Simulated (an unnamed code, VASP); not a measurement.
# Al2CoO4: VASP beside the unnamed code, part 2 of 2

Aim: how closely do two programs agree when they are given the same cell, functional and k mesh?

VASP 6.6.1 and the unnamed code.

So far. Step 2 (VASP: single point, PBE, DFT+U): The run ends at a pressure of 7.52 GPa, with forces up to 0.20 eV/Å.

In doubt: warnings of the run leave room for a lower electronic state, so energies may not be the lowest and differences between runs may mislead.

**3. The unnamed code: single point, PBE, DFT+U**

Level of this step: the unnamed code beside VASP: Kohn-Sham DFT, plane waves, PBE, DFT+U (unnamed code).

The unnamed code runs on its default PAW (the set named soft_2) files.

The same cell, functional, mesh and smearing now go to the unnamed code, which takes its cutoff from its data sets.

Input file input.yaml:

```yaml
crystal:
  lattice:
    - [0.0, 4.0402036295, 4.0402036295]
    - [4.0402036295, 0.0, 4.0402036295]
    - [4.0402036295, 4.0402036295, 0.0]
  atoms:
    - { symbol: Al, position: [0.625, 0.125, 0.625] }
    - { symbol: Al, position: [0.125, 0.625, 0.625] }
    - { symbol: Al, position: [0.625, 0.625, 0.125] }
    - { symbol: Al, position: [0.625, 0.625, 0.625] }
    - { symbol: Co, position: [0.0, 0.0, 0.0], spin: 3.0 }
    - { symbol: Co, position: [0.25, 0.25, 0.25], spin: 3.0 }
    - { symbol: O, position: [0.38947184, 0.83158449, 0.38947184] }
    - { symbol: O, position: [0.86052816, 0.86052816, 0.86052816] }
    - { symbol: O, position: [0.38947184, 0.38947184, 0.83158449] }
    - { symbol: O, position: [0.83158449, 0.38947184, 0.38947184] }
    - { symbol: O, position: [0.41841551, 0.86052816, 0.86052816] }
    - { symbol: O, position: [0.86052816, 0.86052816, 0.41841551] }
    - { symbol: O, position: [0.38947184, 0.38947184, 0.38947184] }
    - { symbol: O, position: [0.86052816, 0.41841551, 0.86052816] }
hamiltonian:
  xc: pbe
  pseudopotentials: { kind: paw }
  hubbard: { sites: [{ species: Co, l: d, u_eff: 3.5 }] }
magnetization:
  spin_polarized: true
kpoints:
  mp_grid: { grid: [6, 6, 6] }
scf:
  occupations: { method: fermi_dirac, width: 0.02 }
  n_extra_bands: 12
output:
  forces: true
  stress: true
  eigenvalues: true
```

Command:

```console
> dft run input.yaml --threads 4 --pin off --max-ram 9216MiB --backend cpu --events-out ev --progress --plain --runs-dir out
```

Numbers of over 12 decimals in the logs are rounded to 6 here.

The program printed:

```text
Warning: the band count 59 (scf.n_extra_bands) hosts the net moment |M| = 6.0000 μB (N_el = 94) but caps the reachable moment at 2·n_bands − N_el = 24.0000 μB, below the 64 bands that the automatic rule leaves for it — a moment growing past the seed, or the majority channel's smearing tail, pins there with fewer empty majority states than that count leaves; raise or omit scf.n_extra_bands unless the cap is intended
Al: projections on atomic orbitals take those of the free atom [Ne] 3s2 3p1, of charge +0.00 (hamiltonian.pseudopotentials.projection_atoms); the dataset's partial waves leave at most 3.3e-8 of an orbital's norm unspanned inside its sphere
Co: projections on atomic orbitals take those of the free atom [Ne] 3s2 3p6 3d7 4s2, of charge +0.00 (hamiltonian.pseudopotentials.projection_atoms); the dataset's partial waves leave at most 1.4e-6 of an orbital's norm unspanned inside its sphere
O: projections on atomic orbitals take those of the free atom [He] 2s2 2p4, of charge +0.00 (hamiltonian.pseudopotentials.projection_atoms); the dataset's partial waves leave at most 1.9e-8 of an orbital's norm unspanned inside its sphere
scf.n_extra_bands = 12 over 47 filled bands (N_el = 94.0): the run solves 59 bands
Engine: dft, aarch64-unknown-linux-gnu
Pseudopotentials: kind: paw
Pseudopotential: Al, paw, valence charge 3, recommended cutoff 420 eV (normal), Al.paw
Pseudopotential: Co, paw, valence charge 17, recommended cutoff 420 eV (normal), Co.paw
Pseudopotential: O, paw, valence charge 6, recommended cutoff 420 eV (normal), O.paw
Functional definition: PBE
  parameter kappa = 0.804
  parameter beta = 0.066725
  exchange = pbe_x(kappa = kappa, mu = beta*pi^2/3)
  correlation = pbe_c(beta = beta)
Crystal: 14 atoms, lattice volume = 131.898 Å³
Basis set: ecut = 420 eV, 2637 PW (Γ), exchange–correlation on 80×80×80 points (8 copies of the dense FFT grid, shifted against one another)
Bands: 59, of which v1, the nominal top of the filled ones, is band 47 counted from 1 (46 counted from 0)
Symmetry: 48 space group operations
Space group: Fd-3m (ITA 227), of the structure as read, at distance tolerance 5.1e-5 Å
Magnetic group: BNS 227.128 (UNI 1630), of the structure as read, at distance tolerance 5.1e-5 Å
k-points: 16 of 216
Non-local potential: Al, projectors of the file, l = 0: 2, l = 1: 2, l = 2: 1
Non-local potential: Co, projectors of the file, l = 0: 3, l = 1: 2, l = 2: 3, l = 3: 1
Non-local potential: O, projectors of the file, l = 0: 2, l = 1: 2, l = 2: 1
PAW form: soft (Blöchl's): semilocal exchange-correlation on the pseudo side does not see the compensation charge
PAW one-centre angular grid: Al, 110 points (default); XC on 64 Gauss nodes
PAW one-centre angular grid: Co, 590 points (default); XC on 64 Gauss nodes
PAW one-centre angular grid: O, 110 points (default); XC on 64 Gauss nodes
Initial density: superposition of atomic densities (chi_scale 0.1, normalization cell, long waves kept (reshape's long-wave potential 0.23 eV rms))
Starting moments: Σ|m| = 6 μB on 2 of 14 sites
Initial wavefunctions: pseudopotential atomic-orbital guess
Functional: x = pbe(κ = 0.804, μ = 0.219515), c = pbe(β = 0.066725)
SCF iter   1: F=—  HF=-16969.845349 eV  |F-HF|=—  |Δ(HF+E_count)|=         —  Δρ=3.46e-1 (↑7.91e-2 ↓3.46e-1)  dr2=2.05e2  dr2_m=2.24e1  M=2.491 μB ∫|m|=2.497 μB  β_m=0.30  ethr=3.10e-3  ⟨swp⟩=8.7  Hψ=7891  notcnv=0  defer=1
preconditioner: auto → Kerker (q_TF=auto, 2.579 Å⁻¹)  [metal: Δε(μ)=0.016 eV  Ē_g=13.966 eV  σ=0.020 eV  W_gap=0.20  n_scr=26 (ndim 8)  ℏωp=28.6 eV  f_vac=0.000  D(μ)=10.18/eV (n_scr^D=112)]
spin=Collinear: Kerker preconditioning applied to the charge; magnetization (m = ρ↑ − ρ↓) channel mixes plain (no charge-response kernel on spin).
SCF iter   2: F=—  HF=-16952.931227 eV  |F-HF|=—  |Δ(HF+E_count)|=    1.69e1  Δρ=9.47e-2 (↑5.18e-2 ↓9.47e-2)  dr2=1.25e1  dr2_m=1.90e0  M=6.000 μB ∫|m|=6.014 μB  β_m=1.00  ethr=3.10e-3  ⟨swp⟩=4.0  Hψ=4751  notcnv=0  defer=148
preconditioner: auto → Resta (q_TF=auto, 2.579 Å⁻¹)  ε∞=5.2  [insulator: Δε(μ)=0.218 eV  Ē_g=13.862 eV  σ=0.020 eV  W_gap=0.99  n_scr=26 (ndim 8)  ℏωp=28.6 eV  f_vac=0.000  D(μ)=0.05/eV (n_scr^D=0)  ε∞_Penn≈5.2]
spin=Collinear: Resta preconditioning applied to the charge; magnetization (m = ρ↑ − ρ↓) channel mixes plain (no charge-response kernel on spin).
SCF iter   3: F=—  HF=-16951.361241 eV  |F-HF|=—  |Δ(HF+E_count)|=    1.57e0  Δρ=3.59e-2 (↑3.46e-2 ↓3.59e-2)  dr2=4.03e0  dr2_m=7.80e-3  M=6.000 μB ∫|m|=6.036 μB  β_m=1.00  ethr=3.10e-3  ⟨swp⟩=2.7  Hψ=3967  notcnv=0  defer=160
SCF iter   4: F=—  HF=-16951.966109 eV  |F-HF|=—  |Δ(HF+E_count)|=   6.05e-1  Δρ=1.65e-2 (↑1.65e-2 ↓1.58e-2)  dr2=8.14e-1  dr2_m=3.39e-3  M=6.000 μB ∫|m|=6.030 μB  β_m=0.30  ethr=3.10e-3  ⟨swp⟩=2.9  Hψ=3968  notcnv=0  defer=196
Mixer restart at iter 4: flushing history
spin-set hold released at iteration 4 (site moments contracting): the magnetisation degrees of freedom join the quasi-Newton model from the next iteration; the mixer history was flushed
[...]
Symmetry: 8 space group operations
k-points: 36 of 216
Initial density: read from a saved state, or passed on in memory by an earlier SCF of this step, an earlier step, the calling program or the single point that the run made first
Starting moments: Σ|m| = 6 μB on 2 of 14 sites; this step starts from the density that it was given
Initial wavefunctions: those read from a saved state, or passed on in memory by an earlier step or the calling program
iter 1 solved again at ethr=1.00e-12 eV; its pass at ethr=1.06e-6 eV (dr2=6.50e-10 eV) is discarded
SCF iter   1: F=—  HF=-16953.404101 eV  |F-HF|=—  |Δ(HF+E_count)|=         —  Δρ=5.82e-7 (↑5.82e-7 ↓3.67e-7)  dr2=6.51e-10  dr2_m=5.39e-11  M=6.000 μB ∫|m|=6.028 μB  ethr=1.00e-12  ⟨swp⟩=1.0  Hψ=17657  notcnv=0
preconditioner: auto → Resta (q_TF=auto, 2.579 Å⁻¹)  ε∞=5.2  [insulator: Δε(μ)=3.526 eV  Ē_g=13.978 eV  σ=0.020 eV  W_gap=1.00  n_scr=26 (ndim 8)  ℏωp=28.6 eV  f_vac=0.000  D(μ)=0.00/eV (n_scr^D=0)  ε∞_Penn≈5.2]
spin=Collinear: Resta preconditioning applied to the charge; magnetization (m = ρ↑ − ρ↓) channel mixes plain (no charge-response kernel on spin).
SCF iter   2: F=—  HF=-16953.397621 eV  |F-HF|=—  |Δ(HF+E_count)|=   6.48e-3  Δρ=6.38e-4 (↑2.09e-4 ↓6.38e-4)  dr2=3.67e-4  dr2_m=7.41e-5  M=6.000 μB ∫|m|=6.028 μB  ethr=1.06e-6  ⟨swp⟩=1.0  Hψ=15302  notcnv=0
SCF iter   3: F=—  HF=-16953.404060 eV  |F-HF|=—  |Δ(HF+E_count)|=   6.44e-3  Δρ=2.11e-4 (↑2.11e-4 ↓1.63e-4)  dr2=1.07e-4  dr2_m=3.16e-6  M=6.000 μB ∫|m|=6.028 μB  ethr=1.06e-6  ⟨swp⟩=1.0  Hψ=10029  notcnv=0
SCF iter   4: F=—  HF=-16953.404100 eV  |F-HF|=—  |Δ(HF+E_count)|=   3.99e-5  Δρ=2.18e-5 (↑1.80e-5 ↓2.18e-5)  dr2=9.48e-7  dr2_m=6.20e-8  M=6.000 μB ∫|m|=6.028 μB  ethr=1.59e-7  ⟨swp⟩=1.0  Hψ=8787  notcnv=0
an SCF along what the orbitals of the run's state read of its open shells (or to have them read: on a GPU, or by another smearing), with 40 of the crystal's symmetry operations given up (36 k-points in place of 16), reached no lower state that the run goes on to. This is no proof of a minimum
WARN: an SCF from antiferromagnetic starting moments (0.00, 0.00, 0.00, 0.00, -3.00, 3.00, 0.00, 0.00, 0.00, 0.00, 0.00, 0.00, 0.00, 0.00 Bohr magnetons, atom by atom) was not made, by what the run has read of turns of its moments that order reads lower: the deck asks for what bars it, or types moments that do (magnetization.spin_polarized, in the input reference, names some of the keys), or the run goes by scf.lower_state_search: light, the default, which as a rule tries one only behind a close that has lost an order of both signs, or on which an open d or half-filled 4f shell of a PAW file has lost a moment that was set nearer to Hund's than to what is left; [rest of the remark cut]
SCF converged after 13 iterations
an eigenvalue changed by more than its tolerance at an iteration that met the thresholds in force, so the SCF went on 1 time: the last check found none over its tolerance
Magnetization: 6.0000 μB (50.0000 up, 44.0000 down)
Absolute magnetization: 6.0236 μB (∫|ρ↑−ρ↓|, with the PAW one-centre terms)
Spin contamination: 0.0085 ħ² per cell (⟨S²⟩ above its minimum at these occupations)
Per-site moments (μB) at R_I (Å): [(0.0030346, 0.788013), (0.0030346, 0.788013), (0.0030346, 0.788013), (0.0030346, 0.788013), (2.446485, 0.805201), (2.446485, 0.805201), (0.047350, 0.788013), (0.047350, 0.788013), (0.047350, 0.788013), (0.047350, 0.788013), (0.047350, 0.788013), (0.047350, 0.788013), (0.047350, 0.788013), (0.047350, 0.788013)]
Free energy (F): -16953.404101 eV
Harris-Foulkes:  -16953.404101 eV  (|F-HF|=2.11e-10)
Internal energy: -16953.404101 eV  (E = F + TS)
E sigma→0 (E₀):  -16953.404101 eV
Fermi energy:    10.545273 eV
--- Per-component energies (eV) ---
  E_band       = -715.233313
  E_kinetic    = 2422.798902
  E_local      = -10666.069841  (includes V_loc(G=0)·N_el)
  E_nonlocal   = 1352.231146
  E_hartree    = 4387.914540
  E_xc         = -1072.034277
  E_vxc        = -1286.066686  (∫ρ·V_xc dr)
  E_hubbard    = 1.104040  (on-site DFT+U / exact-exchange correction)
  E_vhub       = -23.254262  (the Hubbard potential's part of the band-sum identity)
  E_paw        = -6176.208364  (= ΣΔE_a)
  E_vpaw       = -1290.724312  (= ΣTr[D̂ρ^β])
  E_aug_tail   = 0.020502  (compensation charges beyond the density's cutoff)
  E_ewald      = -7203.160751
  E_smearing   = -0.000000  (= −TS)
  E_closure    = 0.000000  (closes the sum)
  Σ components = -16953.404101   (vs F -16953.404101, Δ=0.00e0)
--- Forces (eV/Å), atoms counted from 1 ---
  atom   1  Al     0.00000000    -0.00000000     0.00000000
  atom   2  Al     0.00000000    -0.00000000     0.00000000
  atom   3  Al     0.00000000    -0.00000000     0.00000000
  atom   4  Al     0.00000000     0.00000000    -0.00000000
  atom   5  Co     0.00000000    -0.00000000     0.00000000
  atom   6  Co     0.00000000    -0.00000000     0.00000000
  atom   7  O      0.04733362    -0.04733362     0.04733362
  atom   8  O      0.04733362     0.04733362     0.04733362
  atom   9  O      0.04733362     0.04733362    -0.04733362
  atom  10  O     -0.04733362     0.04733362     0.04733362
  atom  11  O      0.04733362    -0.04733362    -0.04733362
  atom  12  O     -0.04733362    -0.04733362     0.04733362
  atom  13  O     -0.04733362    -0.04733362    -0.04733362
  atom  14  O     -0.04733362     0.04733362    -0.04733362
  max |Σ_I F_I| component: 2.78e-17 eV/Å
--- Stress (GPa, compression-positive) ---
        8.598232       0.000000      -0.000000
        0.000000       8.598232       0.000000
        0.000000      -0.000000       8.598232
  P = ⅓ Tr σ = 8.5982 GPa (85.982 kbar)
--- Band table (eV; the first three rows and the last of 32) ---
  k-point 0 ↑: bands = [... 43 lower, 7.4143, 8.2716, 8.2716, 8.2716, 8.7786, 8.7786, 8.7786, 12.7238, ... 8 higher]
  k-point 1 ↑: bands = [... 43 lower, 7.4945, 8.0569, 8.2730, 8.2730, 8.2981, 8.7306, 8.7306, 13.1810, ... 8 higher]
  k-point 2 ↑: bands = [... 43 lower, 7.4586, 7.6221, 7.6221, 8.2929, 8.2929, 8.5869, 8.5869, 14.1437, ... 8 higher]
  k-point 15 ↓: bands = [... 43 lower, 8.6929, 12.4413, 12.4413, 12.6390, 12.6390, 12.9958, 12.9958, 16.4853, ... 8 higher]
Occupation matrices written to <dir>
```

The job ended after 38 s (4 threads of Arm Neoverse V1, shared host; peak memory 1.8 GiB; 2.5 min of CPU time).

The run ends at a pressure of 8.60 GPa, with forces up to 0.082 eV/Å.

**4. Comparison**

Known differences besides the PAW data sets themselves: U acts on the PAW sphere in VASP and on atomic orbitals in the unnamed code, so only states and trends compare; the data sets hold 94 valence electrons in the unnamed code (default PAW (the set named soft_2) files) and 78 in VASP; the cutoff is 420 eV in the unnamed code and 480 eV in VASP (PREC = Normal); site moments are counted in spheres of each program's own size. Total energies have different zeros and are not compared.

Compared:

| quantity | unnamed code | VASP | difference |
| --- | --- | --- | --- |
| pressure (GPa) | 8.60 | 7.52 | +1.08 |
| gap on the k mesh (eV) | 3.526 | 3.341 | +0.186 |
| total moment (μB) | 6.00 | 6.00 | 0.00 |
| moment on Co6 (μB) | 2.45 | 2.71 | -0.26 |
| moment on Co5 (μB) | 2.45 | 2.71 | -0.26 |

Forces on 10 of the 14 atoms, picked by the larger force of the two programs (eV/Å; atoms numbered as in POSCAR):

| atom | unnamed code x, y, z | VASP x, y, z |
| --- | --- | --- |
| Co5 | 0.000, 0.000, 0.000 | 0.000, 0.000, 0.000 |
| Co6 | 0.000, 0.000, 0.000 | 0.000, 0.000, 0.000 |
| O7 | 0.047, -0.047, 0.047 | 0.114, -0.114, 0.114 |
| O8 | 0.047, 0.047, 0.047 | 0.114, 0.114, 0.114 |
| O9 | 0.047, 0.047, -0.047 | 0.114, 0.114, -0.114 |
| O10 | -0.047, 0.047, 0.047 | -0.114, 0.114, 0.114 |
| O11 | 0.047, -0.047, -0.047 | 0.114, -0.114, -0.114 |
| O12 | -0.047, -0.047, 0.047 | -0.114, -0.114, 0.114 |
| O13 | -0.047, -0.047, -0.047 | -0.114, -0.114, -0.114 |
| O14 | -0.047, 0.047, -0.047 | -0.114, 0.114, -0.114 |

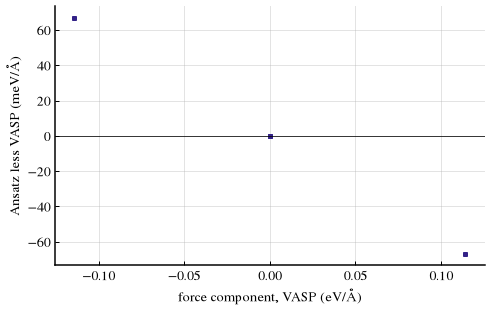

Difference of the force components against their size.

The forces differ by 50 meV/Å r.m.s., which is 58.5 % of the r.m.s. force of 0.09 eV/Å (both taken over all components). The unnamed code's pressure holds a Pulay correction of 0.80 GPa; VASP's holds none.

**5. Outcome**

```yaml
difference_in_moment_on_co6_single_point_pbe_dft_u: -0.26 μB
```

**Reading.** The difference in moment on Co6 is -0.26 μB (single point, PBE, DFT+U). How closely two codes agree says nothing of how well the functional describes the real material.

[Lines on the potential files, build, host, timing and source positions are cut from VASP's logs without a mark.]

[Logs are printed without paths, hosts, clocks, repeated set-up lines and the standing remarks that a program may print on its own settings, such as how far it seeks lower states.]

[Hosts, paths, dates, database ids (printed as entryN), source tags and the programs' standing remarks are cut or masked in the printed files.]
